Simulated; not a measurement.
**Geometry relaxation of GaSiH5Cl2**

The run: geometry relaxation of GaSiH5Cl2. Method and program: RKS PBE0-D4/def2-TZVP.

The geometry is a transition state displaced along its imaginary mode. The reaction was set up to form Ga1–Si6 and H2–H5 and to break Ga1–H2 and H5–Si6 (atoms counted from 1 in the order of the input); sticks are drawn by distance alone. Figures and captions count atoms from 1; the log counts them from 0 in places.

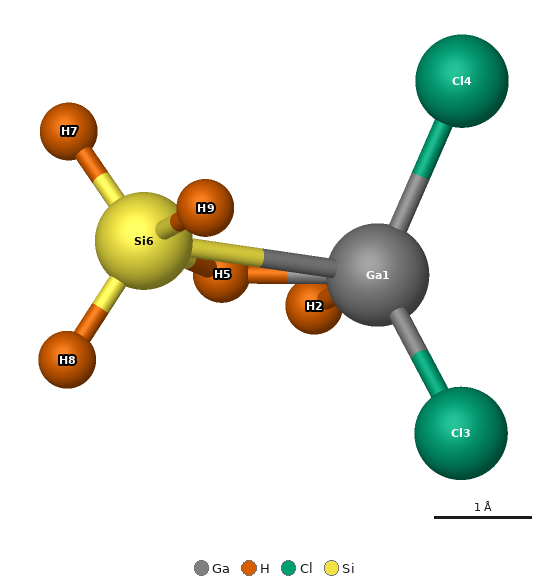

Fig. 1: The input geometry (ball-and-stick view, seen at a tilt; atoms are numbered from 1 in the order of the input). Sticks mark near contacts. Bond lengths as drawn: Cl–Ga 2.15 to 2.20 Å, Ga–H 1.53 to 1.63 Å, Ga–Si 2.77 Å and H–Si 1.46 to 1.67 Å.

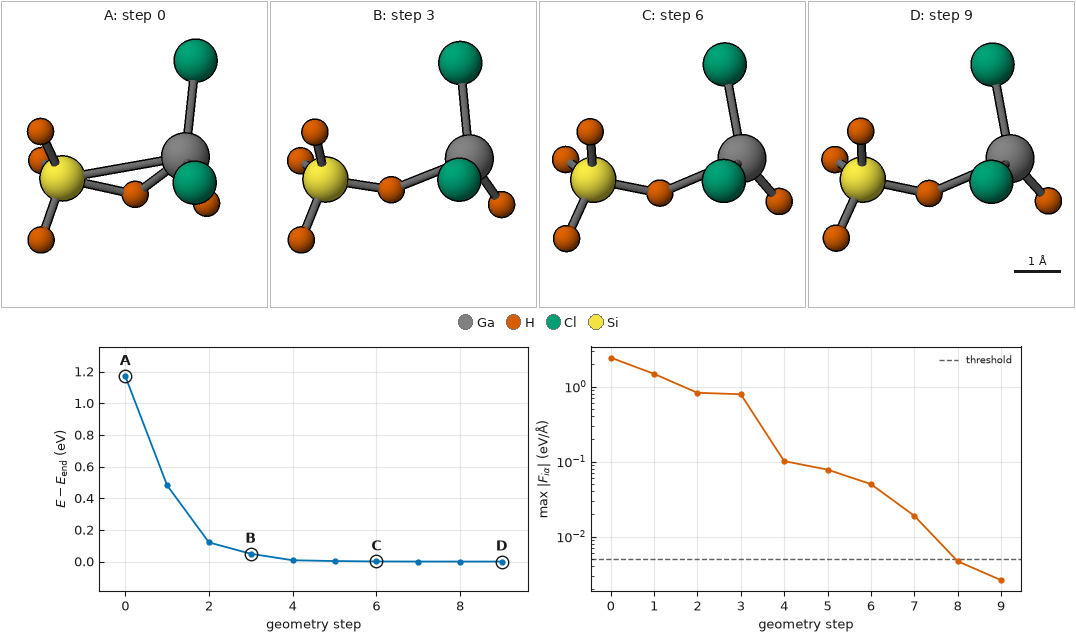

Fig. 2: Frames of the relaxation (ball-and-stick view, seen at a tilt) above the curves, on which the letters mark them (the first geometry is step 0 here and step 1 in the log).

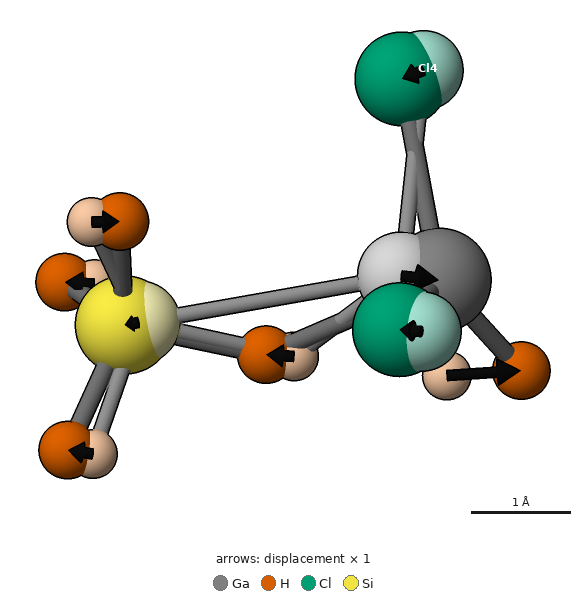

Fig. 3: Start (faint) and end (solid) with the displacements as black arrows, at true length (ball-and-stick view, seen at a tilt). The two geometries are laid on each other by the best rigid fit. The atom that moves furthest after the best rigid fit is H2 (0.76 Å). Largest moves by element: H 0.76 Å, Ga 0.39 Å, Cl 0.24 Å, Si 0.15 Å. Among the contacts that change: Ga1–Si6 2.768 → 3.274 Å, Ga1–H5 1.627 → 2.074 Å, H5–Si6 1.669 → 1.511 Å, Ga1–Cl4 2.201 → 2.147 Å. Among the angles that change: H2–Ga1–H5 59.9° → 91.2°, Cl3–Ga1–H5 116.8° → 96.4°, H5–Si6–H9 126.2° → 108.8°. After 9 geometry steps the energy has fallen by 1.171 eV. Largest force component: 2.4 eV/Å at the start, 0.0026 eV/Å at the end. (Atoms are counted from 1 in the order of the input.)

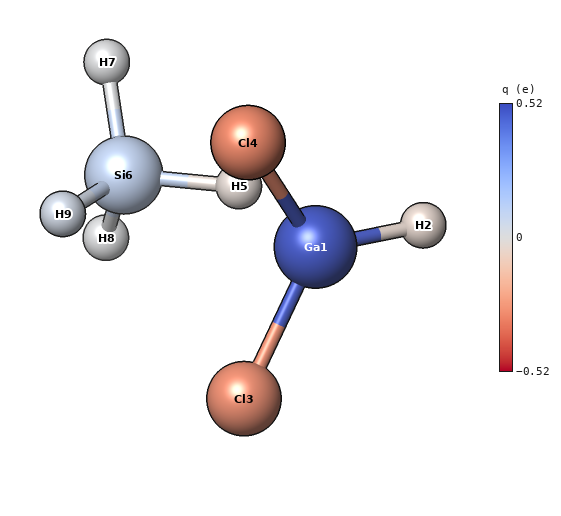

Fig. 4: Mulliken charges, as the colour of each atom (ball-and-stick view, seen at a tilt; atoms are numbered from 1 in the order of the input; Mulliken charges depend strongly on the basis). By element: Ga +0.50, H −0.04 to +0.04, Cl −0.29 and Si +0.10 e.

The input and output of the run follow.

## The input
```yaml
crystal:
  periodic: [false, false, false]
  atoms:
    - {symbol: Ga, position_ang: [-1.360922, 0.336339, -0.192490]}
    - {symbol: H, position_ang: [-1.857125, -0.863266, 0.625024]}
    - {symbol: Cl, position_ang: [-1.592871, 0.232933, -2.332187]}
    - {symbol: Cl, position_ang: [-1.503800, 2.257920, 0.870943]}
    - {symbol: H, position_ang: [-0.294286, -0.691764, 0.479408]}
    - {symbol: Si, position_ang: [1.303046, -0.328726, 0.161352]}
    - {symbol: H, position_ang: [1.773121, -0.248041, 1.542285]}
    - {symbol: H, position_ang: [1.716534, -1.569468, -0.524243]}
    - {symbol: H, position_ang: [1.816303, 0.874173, -0.629993]}
basis:
  gaussian: {orbitals: def2-TZVP}
hamiltonian: {xc: pbe0, dispersion: d4}
relax: {f_tol: 0.005, max_steps: 200}
```

Command:
```bash
dft run in.yaml --threads 8 --pin off --events-out ev --progress --plain --max-ram 19148MiB
```

## The program's output
```
Functional definition: PBE0
  name "PBE0"
  cite "Adamo & Barone, J. Chem. Phys. 110, 6158 (1999) doi:10.1063/1.478522"
  cite "Perdew, Burke & Ernzerhof, Phys. Rev. Lett. 77, 3865 (1996) doi:10.1103/PhysRevLett.77.3865"
  parent pbe
  parameter a = 0.25
  parameter kappa = 0.804
  parameter beta = 0.06672455060314922
  exchange = (1 - a)*pbe_x(kappa = kappa, mu = beta*pi^2/3) + a*exact_x
  correlation = pbe_c(beta = beta)
1437 factors; their error is unknown
mean field evaluation 1: about -85364.6244 eV, gradient 3.0e1 eV
mean field evaluation 2: about -85364.1049 eV, gradient 4.0e1 eV
mean field evaluation 4: about -85365.9364 eV, gradient 9.6e-1 eV
mean field evaluation 8: about -85366.2350 eV, gradient 1.8e-1 eV
mean field evaluation 16: about -85366.2351 eV, gradient 5.4e-5 eV
mean field -85366.23505239 eV, -3137.1512748631 hartree, gradient 5.4e-5 eV, S^2 0.000000; 0 other end points of the search recorded, 0 dependent functions left out
the calculation of the forces begins
reference -85366.23508811 eV, -3137.1512761758 hartree; 42, 42 occupied and 147, 147 virtual orbitals, 1437 factors
relax step   1: F+E_penalty+E_count = -85366.45899110 eV  Δ(F+E_penalty+E_count) = +0.000e0 eV  max|allowed force component| = 2.436e0 eV/Å  Δτ_max = 0.0000 Å  (25 SCF iters, accepted)
these checks for a lower state are left out or cut short: starts, cluster_reference, orbital_swaps, neighbouring_geometries, increment
1437 factors; their error is unknown
mean field -85366.92693241 eV, -3137.1767009846 hartree, gradient 1.5e-5 eV, S^2 0.000000; 0 other end points of the search recorded, 0 dependent functions left out
the calculation of the forces begins
reference -85366.92696832 eV, -3137.1767023045 hartree; 42, 42 occupied and 147, 147 virtual orbitals, 1437 factors
relax step   2: F+E_penalty+E_count = -85367.14887342 eV  Δ(F+E_penalty+E_count) = -6.899e-1 eV  max|allowed force component| = 1.479e0 eV/Å  Δτ_max = 0.1950 Å  (28 SCF iters, accepted)
these checks for a lower state are left out or cut short: starts, cluster_reference, orbital_swaps, neighbouring_geometries, increment
1437 factors; their error is unknown
mean field -85367.28819848 eV, -3137.1899772678 hartree, gradient 7.8e-5 eV, S^2 0.000000; 0 other end points of the search recorded, 0 dependent functions left out
the calculation of the forces begins
reference -85367.28823453 eV, -3137.1899785928 hartree; 42, 42 occupied and 147, 147 virtual orbitals, 1437 factors
relax step   3: F+E_penalty+E_count = -85367.50921852 eV  Δ(F+E_penalty+E_count) = -3.603e-1 eV  max|allowed force component| = 8.272e-1 eV/Å  Δτ_max = 0.1948 Å  (30 SCF iters, accepted)
these checks for a lower state are left out or cut short: starts, cluster_reference, orbital_swaps, neighbouring_geometries, increment
1437 factors; their error is unknown
mean field evaluation 32: about -85367.3613 eV, gradient 1.6e-1 eV
mean field -85367.36129897 eV, -3137.1926636614 hartree, gradient 1.2e-5 eV, S^2 0.000000; 0 other end points of the search recorded, 0 dependent functions left out
the calculation of the forces begins
reference -85367.36133531 eV, -3137.1926649968 hartree; 42, 42 occupied and 147, 147 virtual orbitals, 1437 factors
relax step   4: F+E_penalty+E_count = -85367.58091298 eV  Δ(F+E_penalty+E_count) = -7.169e-2 eV  max|allowed force component| = 7.906e-1 eV/Å  Δτ_max = 0.1998 Å  (29 SCF iters, accepted)
these checks for a lower state are left out or cut short: starts, cluster_reference, orbital_swaps, neighbouring_geometries, increment
1437 factors; their error is unknown
mean field -85367.40255943 eV, -3137.1941799553 hartree, gradient 1.6e-5 eV, S^2 0.000000; 0 other end points of the search recorded, 0 dependent functions left out
the calculation of the forces begins
reference -85367.40259602 eV, -3137.1941812999 hartree; 42, 42 occupied and 147, 147 virtual orbitals, 1437 factors
relax step   5: F+E_penalty+E_count = -85367.62168740 eV  Δ(F+E_penalty+E_count) = -4.077e-2 eV  max|allowed force component| = 1.014e-1 eV/Å  Δτ_max = 0.1149 Å  (28 SCF iters, accepted)
these checks for a lower state are left out or cut short: starts, cluster_reference, orbital_swaps, neighbouring_geometries, increment
1437 factors; their error is unknown
mean field -85367.40689945 eV, -3137.1943394480 hartree, gradient 8.2e-5 eV, S^2 0.000000; 0 other end points of the search recorded, 0 dependent functions left out
the calculation of the forces begins
reference -85367.40693601 eV, -3137.1943407917 hartree; 42, 42 occupied and 147, 147 virtual orbitals, 1437 factors
relax step   6: F+E_penalty+E_count = -85367.62679020 eV  Δ(F+E_penalty+E_count) = -5.103e-3 eV  max|allowed force component| = 7.809e-2 eV/Å  Δτ_max = 0.0563 Å  (26 SCF iters, accepted)
these checks for a lower state are left out or cut short: starts, cluster_reference, orbital_swaps, neighbouring_geometries, increment
1437 factors; their error is unknown
mean field -85367.40763769 eV, -3137.1943665781 hartree, gradient 8.9e-5 eV, S^2 0.000000; 0 other end points of the search recorded, 0 dependent functions left out
the calculation of the forces begins
reference -85367.40767415 eV, -3137.1943679178 hartree; 42, 42 occupied and 147, 147 virtual orbitals, 1437 factors
relax step   7: F+E_penalty+E_count = -85367.62920758 eV  Δ(F+E_penalty+E_count) = -2.417e-3 eV  max|allowed force component| = 5.002e-2 eV/Å  Δτ_max = 0.0576 Å  (26 SCF iters, accepted)
these checks for a lower state are left out or cut short: starts, cluster_reference, orbital_swaps, neighbouring_geometries, increment
1437 factors; their error is unknown
mean field -85367.40712445 eV, -3137.1943477166 hartree, gradient 8.3e-5 eV, S^2 0.000000; 0 other end points of the search recorded, 0 dependent functions left out
the calculation of the forces begins
reference -85367.40716082 eV, -3137.1943490534 hartree; 42, 42 occupied and 147, 147 virtual orbitals, 1437 factors
relax step   8: F+E_penalty+E_count = -85367.62983781 eV  Δ(F+E_penalty+E_count) = -6.302e-4 eV  max|allowed force component| = 1.894e-2 eV/Å  Δτ_max = 0.0302 Å  (26 SCF iters, accepted)
these checks for a lower state are left out or cut short: starts, cluster_reference, orbital_swaps, neighbouring_geometries, increment
1437 factors; their error is unknown
mean field -85367.40683917 eV, -3137.1943372329 hartree, gradient 8.2e-5 eV, S^2 0.000000; 0 other end points of the search recorded, 0 dependent functions left out
the calculation of the forces begins
reference -85367.40687552 eV, -3137.1943385689 hartree; 42, 42 occupied and 147, 147 virtual orbitals, 1437 factors
relax step   9: F+E_penalty+E_count = -85367.62996897 eV  Δ(F+E_penalty+E_count) = -1.312e-4 eV  max|allowed force component| = 4.680e-3 eV/Å  Δτ_max = 0.0126 Å  (27 SCF iters, accepted)
these checks for a lower state are left out or cut short: starts, cluster_reference, orbital_swaps, neighbouring_geometries, increment
1437 factors; their error is unknown
mean field evaluation 64: about -85367.1115 eV, gradient 2.5e-1 eV
mean field -85367.40673907 eV, -3137.1943335543 hartree, gradient 1.4e-5 eV, S^2 0.000000; 0 other end points of the search recorded, 0 dependent functions left out
the calculation of the forces begins
reference -85367.40677542 eV, -3137.1943348900 hartree; 42, 42 occupied and 147, 147 virtual orbitals, 1437 factors
relax step  10: F+E_penalty+E_count = -85367.62998132 eV  Δ(F+E_penalty+E_count) = -1.234e-5 eV  max|allowed force component| = 2.622e-3 eV/Å  Δτ_max = 0.0051 Å  (24 SCF iters, accepted)
1437 factors; their error is unknown
mean field -85367.40673907 eV, -3137.1943335543 hartree, gradient 1.4e-5 eV, S^2 0.000000; 1 other end points of the search recorded, 0 dependent functions left out
the calculation of the forces begins
reference -85367.40677542 eV, -3137.1943348900 hartree; 42, 42 occupied and 147, 147 virtual orbitals, 1437 factors
Total energy: -85367.63001766 eV, -3137.2025388911 hartree
Atom 0 at    -1.747918     0.287325    -0.123710 Å, force    -0.002622     0.002199    -0.000363 eV/Å
Atom 1 at    -2.611715    -0.782044     0.586615 Å, force     0.001479    -0.000491     0.000491 eV/Å
Atom 2 at    -1.372384     0.218931    -2.236358 Å, force     0.001142    -0.000485    -0.000238 eV/Å
Atom 3 at    -1.293703     2.172286     0.797311 Å, force     0.000169    -0.001259    -0.000377 eV/Å
Atom 4 at    -0.004979    -0.677839     0.451147 Å, force    -0.001824    -0.000746     0.001270 eV/Å
Atom 5 at     1.447521    -0.359554     0.180253 Å, force    -0.000743    -0.000710     0.000308 eV/Å
Atom 6 at     2.079810    -0.225787     1.512288 Å, force     0.001213     0.000022     0.000797 eV/Å
Atom 7 at     1.979570    -1.522566    -0.565202 Å, force     0.000163    -0.000868    -0.000979 eV/Å
Atom 8 at     1.523797     0.889349    -0.602245 Å, force     0.001023     0.002337    -0.000907 eV/Å
Dipole moment:     0.305288    -0.383594     0.234695 e Å
```

## Trajectory as extended XYZ (Å, eV, eV/Å), 10 frames, from step=1 to step=10
```
9
Properties=species:S:1:pos:R:3:forces:R:3 step=1 energy=-85366.45899
Ga   -1.3609    0.3363   -0.1925   -1.7179   1.4320  -0.2999
H    -1.8571   -0.8633    0.6250   -1.0733  -0.4357   0.2832
Cl   -1.5929    0.2329   -2.3322    0.2951   0.1104   0.2527
Cl   -1.5038    2.2579    0.8709    0.3158  -0.6294  -0.4981
H    -0.2943   -0.6918    0.4794    2.4363   0.0133  -0.1439
Si    1.3030   -0.3287    0.1614    0.2048   0.1012  -0.2978
H     1.7731   -0.2480    1.5423    0.1866  -0.0073   0.3379
H     1.7165   -1.5695   -0.5242    0.0300  -0.0795   0.0019
H     1.8163    0.8742   -0.6300   -0.6774  -0.5050   0.3640
9
Properties=species:S:1:pos:R:3:forces:R:3 step=2 energy=-85367.14887
Ga   -1.4615    0.3255   -0.1710   -1.3426   0.1653   0.1994
H    -2.0513   -0.8770    0.6359   -0.4206   0.0770  -0.0740
Cl   -1.5694    0.2510   -2.3145    0.2458   0.1077   0.0490
Cl   -1.4781    2.2406    0.8397    0.2426  -0.1771  -0.2471
H    -0.1494   -0.6299    0.4276    1.4789   0.1862  -0.2086
Si    1.3823   -0.3398    0.1668   -0.2540  -0.0718  -0.0261
H     1.8206   -0.2541    1.5674    0.2365  -0.0074   0.1092
H     1.7489   -1.5909   -0.5260    0.1653  -0.0183   0.0090
H     1.7579    0.8748   -0.6259   -0.3519  -0.2616   0.1891
9
Properties=species:S:1:pos:R:3:forces:R:3 step=3 energy=-85367.50922
Ga   -1.6488    0.2935   -0.1280   -0.2381   0.2195  -0.2131
H    -2.2285   -0.9056    0.6504   -0.2605  -0.0259   0.0167
Cl   -1.5071    0.2878   -2.2893    0.0350   0.0086   0.3083
Cl   -1.4227    2.2355    0.7882    0.0332  -0.1905  -0.1065
H    -0.0109   -0.5420    0.3579   -0.7537  -0.0836   0.0792
Si    1.4195   -0.3622    0.1798    0.8272   0.1332  -0.1323
H     1.8974   -0.2631    1.5721    0.1910  -0.0245   0.0301
H     1.8158   -1.6002   -0.5201    0.1709  -0.0315   0.0100
H     1.6855    0.8564   -0.6109   -0.0050  -0.0054   0.0076
9
Properties=species:S:1:pos:R:3:forces:R:3 step=4 energy=-85367.58091
Ga   -1.6889    0.2880   -0.1240   -0.4335  -0.1117   0.0406
H    -2.4251   -0.8737    0.6348    0.1090   0.2475  -0.1640
Cl   -1.4969    0.2822   -2.2715    0.0628  -0.0164   0.1585
Cl   -1.4127    2.2199    0.7837    0.0634  -0.1061  -0.0374
H    -0.0112   -0.5790    0.3823   -0.4612  -0.0483   0.0482
Si    1.4332   -0.3599    0.1788    0.7906   0.0396  -0.0678
H     1.9947   -0.2615    1.5435    0.0068   0.0121   0.0291
H     1.9097   -1.5764   -0.5156   -0.0052  -0.0130  -0.0171
H     1.6973    0.8605   -0.6120   -0.1326  -0.0037   0.0100
9
Properties=species:S:1:pos:R:3:forces:R:3 step=5 energy=-85367.62169
Ga   -1.7618    0.2878   -0.1217   -0.0662  -0.0256   0.0081
H    -2.5343   -0.8429    0.6167    0.0348   0.1014  -0.0632
Cl   -1.4635    0.2607   -2.2510    0.0009  -0.0071   0.0592
Cl   -1.3795    2.1957    0.7915   -0.0001  -0.0512  -0.0157
H    -0.0029   -0.5818    0.3833    0.0371  -0.0340   0.0226
Si    1.4761   -0.3629    0.1796   -0.0243   0.0091  -0.0052
H     2.0454   -0.2529    1.5428    0.0122   0.0041  -0.0313
H     1.9562   -1.5733   -0.5267    0.0145   0.0299   0.0077
H     1.6644    0.8696   -0.6145   -0.0088  -0.0266   0.0177
9
Properties=species:S:1:pos:R:3:forces:R:3 step=6 energy=-85367.62679
Ga   -1.7710    0.2911   -0.1246   -0.0356  -0.0193   0.0145
H    -2.5815   -0.8163    0.6011    0.0339   0.0596  -0.0373
Cl   -1.4399    0.2534   -2.2460    0.0062  -0.0093   0.0228
Cl   -1.3552    2.1874    0.7929    0.0040  -0.0265  -0.0029
H    -0.0018   -0.6232    0.4119    0.0781  -0.0152   0.0074
Si    1.4718   -0.3653    0.1819   -0.0342  -0.0035   0.0073
H     2.0771   -0.2424    1.5291   -0.0226   0.0092  -0.0231
H     1.9852   -1.5568   -0.5338   -0.0183   0.0223  -0.0007
H     1.6153    0.8722   -0.6125   -0.0114  -0.0173   0.0120
9
Properties=species:S:1:pos:R:3:forces:R:3 step=7 energy=-85367.62921
Ga   -1.7680    0.2938   -0.1263    0.0033  -0.0189   0.0173
H    -2.6079   -0.7934    0.5886    0.0100   0.0196  -0.0113
Cl   -1.4033    0.2406   -2.2397    0.0031  -0.0052  -0.0088
Cl   -1.3197    2.1775    0.7978    0.0025  -0.0010   0.0048
H    -0.0012   -0.6662    0.4390    0.0500   0.0068  -0.0069
Si    1.4596   -0.3648    0.1818   -0.0151  -0.0075   0.0089
H     2.0868   -0.2263    1.5173   -0.0224   0.0054  -0.0166
H     1.9958   -1.5385   -0.5464   -0.0212   0.0171   0.0013
H     1.5580    0.8775   -0.6118   -0.0101  -0.0163   0.0113
9
Properties=species:S:1:pos:R:3:forces:R:3 step=8 energy=-85367.62984
Ga   -1.7558    0.2919   -0.1265   -0.0001  -0.0189   0.0152
H    -2.6111   -0.7846    0.5840    0.0016   0.0047  -0.0030
Cl   -1.3839    0.2311   -2.2386    0.0040  -0.0014  -0.0127
Cl   -1.2987    2.1713    0.8014    0.0032   0.0106   0.0047
H    -0.0025   -0.6805    0.4496    0.0087   0.0038  -0.0032
Si    1.4510   -0.3628    0.1818   -0.0007   0.0035  -0.0050
H     2.0834   -0.2184    1.5134   -0.0088  -0.0008  -0.0068
H     1.9895   -1.5292   -0.5551   -0.0074   0.0073   0.0040
H     1.5281    0.8814   -0.6099   -0.0005  -0.0088   0.0067
9
Properties=species:S:1:pos:R:3:forces:R:3 step=9 energy=-85367.62997
Ga   -1.7495    0.2881   -0.1245    0.0011   0.0009   0.0035
H    -2.6089   -0.7840    0.5871   -0.0012   0.0009  -0.0007
Cl   -1.3761    0.2223   -2.2373    0.0009  -0.0010  -0.0016
Cl   -1.2946    2.1723    0.7978   -0.0007  -0.0014  -0.0005
H    -0.0054   -0.6781    0.4500    0.0047   0.0036  -0.0020
Si    1.4477   -0.3599    0.1804   -0.0018  -0.0038   0.0032
H     2.0788   -0.2242    1.5128    0.0002  -0.0006   0.0015
H     1.9807   -1.5241   -0.5625    0.0003  -0.0014  -0.0016
H     1.5273    0.8878   -0.6037   -0.0035   0.0028  -0.0019
9
Properties=species:S:1:pos:R:3:forces:R:3 step=10 energy=-85367.62998
Ga   -1.7479    0.2873   -0.1237   -0.0026   0.0022  -0.0004
H    -2.6117   -0.7820    0.5866    0.0015  -0.0005   0.0005
Cl   -1.3724    0.2189   -2.2364    0.0011  -0.0005  -0.0002
Cl   -1.2937    2.1723    0.7973    0.0002  -0.0013  -0.0004
H    -0.0050   -0.6778    0.4511   -0.0018  -0.0007   0.0013
Si    1.4475   -0.3596    0.1803   -0.0007  -0.0007   0.0003
H     2.0798   -0.2258    1.5123    0.0012   0.0000   0.0008
H     1.9796   -1.5226   -0.5652    0.0002  -0.0009  -0.0010
H     1.5238    0.8893   -0.6022    0.0010   0.0023  -0.0009
```

## Results in brief

```tsv
quantity	value
outcome	converged
total energy	−85367.6300 eV
mean-field energy	−85367.4068 eV
dispersion energy	−0.2232 eV
SCF solution under orbital rotations	stable
largest force (length of the vector) at the end	0.003 eV/Å
dipole moment	2.61 D
hardware	8 threads of Arm Neoverse V1, 23 GiB of memory available, shared host
wall time	21 s (CPU time 2.5 min)
peak memory	0.65 GiB
```
